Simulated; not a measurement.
## Mo: geometry relaxation

- system: Mo (Im-3m, 1 atom in the cell)
- method: DFT PBEsol, scalar-relativistic, plane waves, PAW, no spin polarisation

The structure derives from a Materials Project entry. Figures and captions count atoms from 1; the log counts them from 0 in places.

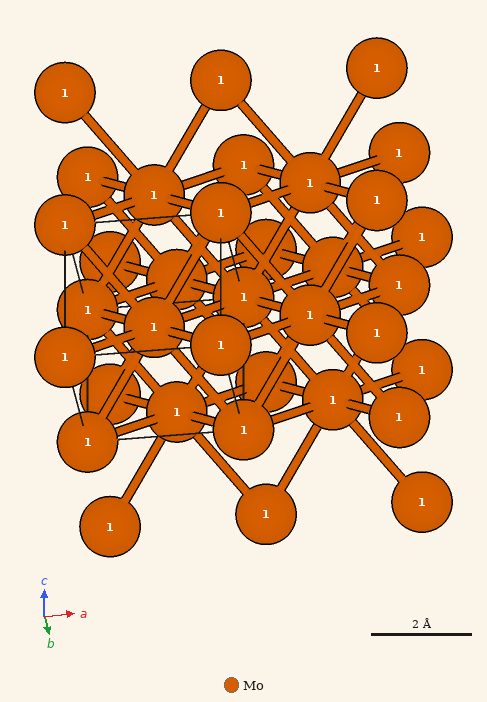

**Figure 1.** The input geometry (ball-and-stick view of the cell 2 times as large as that of the calculation, set on its symmetry axes, repeated 2 × 2 × 2, seen at an oblique angle; atoms are numbered from 1 in the order of the input). Near neighbours in the crystal (not all of them lie inside the picture): Mo has 8 Mo at 2.74 Å.

**Input file**
```yaml
crystal:
  lattice:
    - [-1.5838089719, 1.5838089719, 1.5838089719]
    - [1.5838089719, -1.5838089719, 1.5838089719]
    - [1.5838089719, 1.5838089719, -1.5838089719]
  atoms:
    - { symbol: Mo, position: [0.0, 0.0, 0.0] }
basis:
  ecutwfc: 420
kpoints:
  mp_grid: { grid: [8, 8, 8] }
hamiltonian:
  xc: pbesol
scf:
  occupations: { method: gaussian, width: 0.1 }
output:
  forces: true
  stress: true
  eigenvalues: true
relax:
  adjacent_minimum: "off"
  f_tol: 0.05
  max_steps: 80
  cell: { stress_tol: 0.5 }
```

Launch command:
```bash
dft run input.yaml --threads 1 --pin off --max-ram 2560MiB --backend cpu --events-out ev --progress --plain --runs-dir out
```

**Log**
```
Engine: dft, aarch64-unknown-linux-gnu
Pseudopotentials: kind: paw
Pseudopotential: Mo, paw, valence charge 14, recommended cutoff 420 eV (normal), Mo.paw
Functional definition: PBEsol
  exchange = pbesol_x
  correlation = pbesol_c
Crystal: 1 atoms, lattice volume = 15.892 Å³
Basis set: ecut = 420 eV, 321 PW (Γ), exchange–correlation on 40×40×40 points (8 copies of the dense FFT grid, shifted against one another)
Bands: 11, of which v1, the nominal top of the filled ones, is band 7 counted from 1 (6 counted from 0)
Symmetry: 48 space group operations
Space group: Im-3m (ITA 229), of the structure as read, at distance tolerance 2.5e-5 Å
k-points: 29 of 512
Non-local potential: Mo, projectors of the file, l = 0: 3, l = 1: 2, l = 2: 2, l = 3: 1
PAW form: soft (Blöchl's): semilocal exchange-correlation on the pseudo side does not see the compensation charge
PAW frozen core: Mo, regenerated for the run's functional, and the local potential with it (the file was generated under x = pbe(κ = 0.804, μ = 0.2195149727645171), c = pbe(β = 0.06672455060314922))
PAW one-centre angular grid: Mo, 590 points (default); XC on 64 Gauss nodes
Initial density: superposition of atomic densities (neutral atoms: chi_scale 0, normalization atom), corrected by the library's trained network
Initial wavefunctions: pseudopotential atomic-orbital guess
Functional: x = pbesol(κ = 0.804, μ = 0.12345679012345678), c = pbesol(β = 0.046)
SCF iter   1: F=—  HF=-4897.434964 eV  |F-HF|=—  |Δ(HF+E_count)|=         —  Δρ=6.28e-3  dr2=5.37e-3  ethr=1.77e-3  ⟨swp⟩=5.0  Hψ=1857  notcnv=0
preconditioner: auto → none  [insulator: Δε(μ)=0.165 eV  Ē_g=8.195 eV  σ=0.100 eV  W_gap=0.56  n_scr=0 (ndim 8)  ℏωp=22.8 eV  f_vac=0.000  D(μ)=0.83/eV (n_scr^D=12)  ε∞_Penn≈8.8]
SCF iter   2: F=—  HF=-4897.433078 eV  |F-HF|=—  |Δ(HF+E_count)|=   1.89e-3  Δρ=2.08e-3  dr2=2.04e-4  ethr=3.83e-5  ⟨swp⟩=2.2  Hψ=682  notcnv=0
SCF iter   3: F=—  HF=-4897.433050 eV  |F-HF|=—  |Δ(HF+E_count)|=   2.78e-5  Δρ=9.03e-4  dr2=3.65e-5  ethr=1.46e-6  ⟨swp⟩=2.0  Hψ=510  notcnv=0
SCF iter   4: F=—  HF=-4897.433048 eV  |F-HF|=—  |Δ(HF+E_count)|=   2.56e-6  Δρ=4.55e-5  dr2=9.51e-8  ethr=2.61e-7  ⟨swp⟩=2.0  Hψ=489  notcnv=0
iter 5 did not close the SCF: its close was put off for the readings that it lacked (scf_convergence_deferred on its scf_iter line)
SCF iter   5: F=-4897.433048 eV  HF=-4897.433048 eV  |F-HF|=1.19e-9  |Δ(HF+E_count)|=   8.67e-8  Δρ=8.69e-6  dr2=2.78e-9  ethr=6.80e-10  ⟨swp⟩=2.3  Hψ=496  notcnv=0
SCF iter   6: F=-4897.433048 eV  HF=-4897.433048 eV  |F-HF|=1.18e-11  |Δ(HF+E_count)|=  7.26e-10  Δρ=1.34e-6  dr2=4.65e-11  ethr=1.99e-11  ⟨swp⟩=1.7  Hψ=1005  notcnv=0
SCF 1 converged in 6 iterations: F = -4897.433048 eV  dr2 = 4.65e-11
  greatest PAW one-centre occupation: 0.999 electrons in one spin orbital (limit 2), on the Mo atom at site 0 (counted from 0), in its partial waves of l = 0
relax step   1: F+E_penalty+E_count = -4897.43304775 eV  Δ(F+E_penalty+E_count) = +0.000e0 eV  max|allowed force component| = 0.000e0 eV/Å  Δτ_max = 0.0000 Å  P = -8.751 GPa  Ω = 15.892 Å³  (6 SCF iters, dr2 threshold 1.00e-7 eV, accepted)
Crystal: 1 atoms, lattice volume = 14.290 Å³
Initial density: handed on by an earlier stage of this run
Initial wavefunctions: those handed on with the density
iter 1 solved again at ethr=1.04e-5 eV; its pass at ethr=3.10e-3 eV (dr2=1.45e-3 eV) is discarded
SCF iter   1: F=—  HF=-4897.375792 eV  |F-HF|=—  |Δ(HF+E_count)|=         —  Δρ=5.81e-3  dr2=1.39e-3  ethr=1.04e-5  ⟨swp⟩=1.8  Hψ=2533  notcnv=0
preconditioner: auto → none  [metal: Δε(μ)=0.082 eV  Ē_g=9.125 eV  σ=0.100 eV  W_gap=0.44  n_scr=0 (ndim 8)  ℏωp=24.1 eV  f_vac=0.000  D(μ)=1.25/eV (n_scr^D=12)]
SCF iter   2: F=—  HF=-4897.376631 eV  |F-HF|=—  |Δ(HF+E_count)|=   8.39e-4  Δρ=2.72e-3  dr2=2.91e-4  ethr=9.94e-6  ⟨swp⟩=1.0  Hψ=319  notcnv=0
SCF iter   3: F=—  HF=-4897.376954 eV  |F-HF|=—  |Δ(HF+E_count)|=   3.23e-4  Δρ=4.26e-4  dr2=1.85e-5  ethr=2.08e-6  ⟨swp⟩=2.0  Hψ=471  notcnv=0
SCF iter   4: F=—  HF=-4897.376948 eV  |F-HF|=—  |Δ(HF+E_count)|=   5.30e-6  Δρ=6.58e-5  dr2=1.82e-7  ethr=1.32e-7  ⟨swp⟩=2.0  Hψ=474  notcnv=0
SCF iter   5: F=-4897.376948 eV  HF=-4897.376948 eV  |F-HF|=4.63e-9  |Δ(HF+E_count)|=   5.98e-8  Δρ=6.46e-6  dr2=5.51e-9  ethr=7.14e-10  ⟨swp⟩=5.0  Hψ=1527  notcnv=0
SCF 2 converged in 5 iterations: F = -4897.376948 eV  dr2 = 5.51e-9
relax step   2: F+E_penalty+E_count = -4897.37694848 eV  Δ(F+E_penalty+E_count) = +5.610e-2 eV  max|allowed force component| = 0.000e0 eV/Å  Δτ_max = 0.0000 Å  P = +22.707 GPa  Ω = 14.290 Å³  energy of the carried Pulay correction = +2.781e-4 eV  (5 SCF iters, dr2 threshold 1.00e-7 eV, rejected (line search))
Crystal: 1 atoms, lattice volume = 15.411 Å³
iter 1 solved again at ethr=6.43e-6 eV; its pass at ethr=3.10e-3 eV (dr2=9.00e-4 eV) is discarded
SCF iter   1: F=—  HF=-4897.447383 eV  |F-HF|=—  |Δ(HF+E_count)|=         —  Δρ=4.16e-3  dr2=8.39e-4  ethr=6.43e-6  ⟨swp⟩=1.3  Hψ=2476  notcnv=0
preconditioner: auto → none  [insulator: Δε(μ)=0.155 eV  Ē_g=8.467 eV  σ=0.100 eV  W_gap=0.58  n_scr=0 (ndim 8)  ℏωp=23.2 eV  f_vac=0.000  D(μ)=0.90/eV (n_scr^D=12)  ε∞_Penn≈8.5]
SCF iter   2: F=—  HF=-4897.447822 eV  |F-HF|=—  |Δ(HF+E_count)|=   4.39e-4  Δρ=1.89e-3  dr2=1.56e-4  ethr=5.99e-6  ⟨swp⟩=2.0  Hψ=487  notcnv=0
SCF iter   3: F=—  HF=-4897.448002 eV  |F-HF|=—  |Δ(HF+E_count)|=   1.79e-4  Δρ=3.86e-4  dr2=1.31e-5  ethr=1.11e-6  ⟨swp⟩=1.3  Hψ=349  notcnv=0
SCF iter   4: F=—  HF=-4897.448001 eV  |F-HF|=—  |Δ(HF+E_count)|=   3.65e-7  Δρ=4.16e-5  dr2=6.36e-8  ethr=9.37e-8  ⟨swp⟩=2.1  Hψ=487  notcnv=0
SCF iter   5: F=—  HF=-4897.448002 eV  |F-HF|=—  |Δ(HF+E_count)|=   1.70e-7  Δρ=3.94e-6  dr2=2.00e-9  ethr=4.55e-10  ⟨swp⟩=2.6  Hψ=519  notcnv=0
SCF iter   6: F=-4897.448002 eV  HF=-4897.448002 eV  |F-HF|=1.00e-11  |Δ(HF+E_count)|=  6.84e-10  Δρ=3.87e-7  dr2=1.56e-11  ethr=7.14e-12  ⟨swp⟩=4.0  Hψ=1013  notcnv=0
SCF 3 converged in 6 iterations: F = -4897.448002 eV  dr2 = 1.56e-11
relax step   3: F+E_penalty+E_count = -4897.44800159 eV  Δ(F+E_penalty+E_count) = -1.495e-2 eV  max|allowed force component| = 0.000e0 eV/Å  Δτ_max = 0.0000 Å  P = -0.954 GPa  Ω = 15.411 Å³  energy of the carried Pulay correction = +8.044e-5 eV  (6 SCF iters, accepted)
Crystal: 1 atoms, lattice volume = 15.358 Å³
iter 1 solved again at ethr=1.83e-8 eV; its pass at ethr=3.10e-3 eV (dr2=2.56e-6 eV) is discarded
SCF iter   1: F=—  HF=-4897.448170 eV  |F-HF|=—  |Δ(HF+E_count)|=         —  Δρ=1.91e-4  dr2=1.70e-6  ethr=1.83e-8  ⟨swp⟩=2.3  Hψ=2216  notcnv=0
preconditioner: auto → none  [insulator: Δε(μ)=0.169 eV  Ē_g=8.494 eV  σ=0.100 eV  W_gap=0.61  n_scr=0 (ndim 8)  ℏωp=23.2 eV  f_vac=0.000  D(μ)=0.92/eV (n_scr^D=12)  ε∞_Penn≈8.5]
SCF iter   2: F=—  HF=-4897.448171 eV  |F-HF|=—  |Δ(HF+E_count)|=   8.63e-7  Δρ=9.26e-5  dr2=3.92e-7  ethr=1.21e-8  ⟨swp⟩=1.0  Hψ=319  notcnv=0
SCF iter   3: F=-4897.448172 eV  HF=-4897.448172 eV  |F-HF|=3.83e-9  |Δ(HF+E_count)|=   3.26e-7  Δρ=6.90e-6  dr2=5.83e-9  ethr=7.14e-10  ⟨swp⟩=4.4  Hψ=1120  notcnv=0
SCF 4 converged in 3 iterations: F = -4897.448172 eV  dr2 = 5.83e-9
relax step   4: F+E_penalty+E_count = -4897.44817154 eV  Δ(F+E_penalty+E_count) = -1.700e-4 eV  max|allowed force component| = 0.000e0 eV/Å  Δτ_max = 0.0000 Å  P = -0.014 GPa  Ω = 15.358 Å³  energy of the carried Pulay correction = +8.949e-5 eV  (3 SCF iters, dr2 threshold 1.00e-7 eV, accepted)
Initial wavefunctions: pseudopotential atomic-orbital guess (no wavefunctions were taken with the density)
iter 1 solved again at ethr=2.19e-8 eV; its pass at ethr=3.10e-3 eV (dr2=3.07e-6 eV) is discarded
SCF iter   1: F=—  HF=-4897.448083 eV  |F-HF|=—  |Δ(HF+E_count)|=         —  Δρ=5.44e-5  dr2=7.15e-8  ethr=2.19e-8  ⟨swp⟩=3.1  Hψ=2800  notcnv=0
SCF iter   2: F=—  HF=-4897.448081 eV  |F-HF|=—  |Δ(HF+E_count)|=   2.11e-6  Δρ=2.58e-5  dr2=1.21e-8  ethr=5.11e-10  ⟨swp⟩=2.1  Hψ=522  notcnv=0
SCF iter   3: F=-4897.448081 eV  HF=-4897.448081 eV  |F-HF|=1.77e-10  |Δ(HF+E_count)|=   6.24e-9  Δρ=4.81e-6  dr2=7.04e-10  ethr=7.14e-12  ⟨swp⟩=2.7  Hψ=1239  notcnv=0
SCF 5 converged in 3 iterations: F = -4897.448081 eV  dr2 = 7.04e-10
relax step   5: F+E_penalty+E_count = -4897.44808074 eV  Δ(F+E_penalty+E_count) = +9.079e-5 eV  max|allowed force component| = 0.000e0 eV/Å  Δτ_max = 0.0000 Å  P = -0.011 GPa  Ω = 15.358 Å³  stress off target by 1.08e-2 GPa  SCF on the basis re-selected at this cell (its energy is not comparable with the rows above)  (3 SCF iters)
```

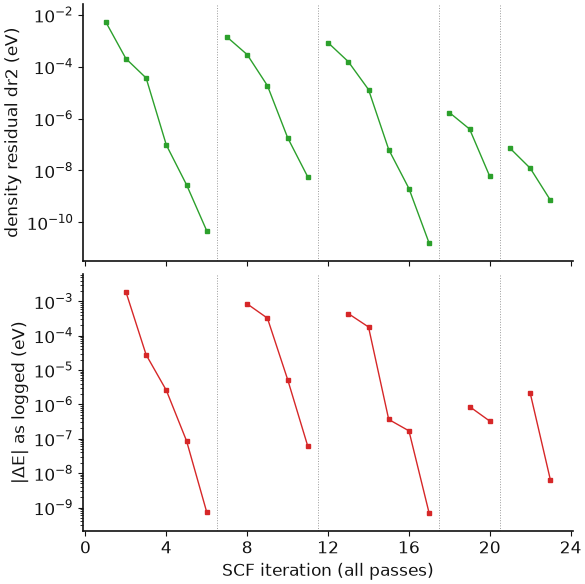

**Figure 2.** Convergence of the self-consistent field: density residual dr2 and size of the energy change against the SCF iteration. The dotted lines part the SCF passes of the relaxation: geometry steps, rejected trials and re-solves on a re-selected basis. The 5 passes take 3 to 6 iterations each, 23 in all.

```
basis re-selected at this cell: Δ(F+E_penalty+E_count) = +9.079e-5 eV, ΔP = +0.003 GPa vs the last step (what re-selecting the basis moved, of the pressure what is left beyond the Pulay correction that the steps carried, after the strain that the cell walked since its last selection, with what the two solves' SCF thresholds leave and, on support functions, any second-order correction that the steps lacked; it is no measure of the basis error at this ecutwfc). This SCF's stress stands 1.08e-2 GPa from its target on what of the cell is left free (relax.cell.stress_tol is 5.00e-1 GPa) and its largest allowed force component is 0.00e0 eV/Å (relax.f_tol is 5.00e-2 eV/Å): within both
SCF converged after 3 iterations
Free energy (F): -4897.448081 eV
Harris-Foulkes:  -4897.448081 eV  (|F-HF|=1.77e-10)
Internal energy: -4897.443482 eV  (E = F + TS)
E sigma→0 (E₀):  -4897.445782 eV
Entropy (-TS):   -0.004598 eV (-4.598 meV/atom)
Fermi energy:    21.275367 eV
--- Per-component energies (eV) ---
  E_band       = -50.482332
  E_kinetic    = 441.559013
  E_local      = -772.182587  (includes V_loc(G=0)·N_el)
  E_nonlocal   = 144.481930
  E_hartree    = 254.825806
  E_xc         = -182.688791
  E_vxc        = -228.848340  (∫ρ·V_xc dr)
  E_paw        = -3143.812780  (= ΣΔE_a)
  E_vpaw       = -145.143411  (= ΣTr[D̂ρ^β])
  E_aug_tail   = 0.000041  (compensation charges beyond the density's cutoff)
  E_ewald      = -1639.835415
  E_core_change = 0.209299  (= ΣΔE_core)
  E_smearing   = -0.004598  (= −TS)
  E_closure    = 0.000000  (closes the sum)
  Σ components = -4897.448081   (vs F -4897.448081, Δ=0.00e0)
--- Forces (eV/Å), atoms counted from 1 ---
  atom   1  Mo    -0.00000000    -0.00000000     0.00000000
  max |Σ_I F_I| component: 1.60e-31 eV/Å
--- Stress (GPa, compression-positive) ---
       -0.010847       0.000000      -0.000000
       -0.000000      -0.010847       0.000000
       -0.000000       0.000000      -0.010847
  P = ⅓ Tr σ = -0.0108 GPa (-0.108 kbar)
--- Band table (eV; the first three rows and the last of 29) ---
  k-point 0: bands = ["-39.7983", "-13.0357", "-13.0357", "-13.0357", "14.0769", "20.0042", "20.0042", "20.0042", "23.0805", "23.0805", "36.0960"]
  k-point 1: bands = ["-39.7573", "-13.2683", "-13.1073", "-13.0375", "14.7497", "19.6296", "19.9106", "20.6629", "22.6326", "23.0993", "36.5281"]
  k-point 2: bands = ["-39.6570", "-13.8079", "-13.2768", "-13.0422", "16.0653", "18.8397", "19.8059", "22.4906", "22.5464", "23.2475", "36.1590"]
  k-point 28: bands = ["-39.3124", "-14.0593", "-14.0593", "-14.0593", "15.8055", "15.8055", "25.5100", "25.5100", "25.5100", "30.5508", "30.5508"]
--- Relaxed structure (4 steps of the walk, 3 accepted, 1 SCFs on fresh bases) ---
  F+E_penalty+E_count = -4897.44808074 eV   max|allowed force component| = 0.000e0 eV/Å   (the final SCF, on the basis selected at the relaxed cell)
  cell:  # Å, volume = 15.3579 Å³
    - [-1.5658765994220432, 1.5658765994220432, 1.5658765994220432]
    - [1.5658765994220432, -1.5658765994220432, 1.5658765994220432]
    - [1.5658765994220432, 1.5658765994220432, -1.5658765994220432]
  atoms:
    - { symbol: Mo, position: [0.0, 0.0, 0.0] }
```

**Trajectory as extended XYZ (Å, eV, eV/Å), 5 frames, from step=1 to step=5**
```
1
Lattice="-1.5838 1.5838 1.5838 1.5838 -1.5838 1.5838 1.5838 1.5838 -1.5838" Properties=species:S:1:pos:R:3:forces:R:3 step=1 energy=-4897.43305 pressure_GPa=-8.75
Mo    0.0000    0.0000    0.0000    0.0000   0.0000   0.0000
1
Lattice="-1.5287 1.5287 1.5287 1.5287 -1.5287 1.5287 1.5287 1.5287 -1.5287" Properties=species:S:1:pos:R:3:forces:R:3 step=2 energy=-4897.37695 pressure_GPa=22.71 accepted=F
Mo    0.0000    0.0000    0.0000    0.0000   0.0000   0.0000
1
Lattice="-1.5677 1.5677 1.5677 1.5677 -1.5677 1.5677 1.5677 1.5677 -1.5677" Properties=species:S:1:pos:R:3:forces:R:3 step=3 energy=-4897.44800 pressure_GPa=-0.95
Mo    0.0000    0.0000    0.0000    0.0000   0.0000   0.0000
1
Lattice="-1.5659 1.5659 1.5659 1.5659 -1.5659 1.5659 1.5659 1.5659 -1.5659" Properties=species:S:1:pos:R:3:forces:R:3 step=4 energy=-4897.44817 pressure_GPa=-0.01
Mo    0.0000    0.0000    0.0000    0.0000   0.0000   0.0000
1
Lattice="-1.5659 1.5659 1.5659 1.5659 -1.5659 1.5659 1.5659 1.5659 -1.5659" Properties=species:S:1:pos:R:3:forces:R:3 step=5 energy=-4897.44808 pressure_GPa=-0.01
Mo    0.0000    0.0000    0.0000    0.0000   0.0000   0.0000
```

**Key numbers**

- outcome: converged
- space group (tolerance 0.01 Å): Im-3m (229)
- electrons treated: 14
- free energy: −4897.4481 eV
- Fermi energy: 21.275 eV
- gap on the k-point mesh: none (metallic)
- pressure: −0.01 GPa
- final volume: 15.36 Å³
- largest force (length of the vector) at the end: under 0.001 eV/Å
- final cell: a = 2.712 Å, b = 2.712 Å, c = 2.712 Å, α = 109.47°, β = 109.47°, γ = 109.47°
- hardware: 1 thread of Arm Neoverse V2, 24 GiB of memory available, shared host
- wall time: 2 s
- peak memory: 0.26 GiB
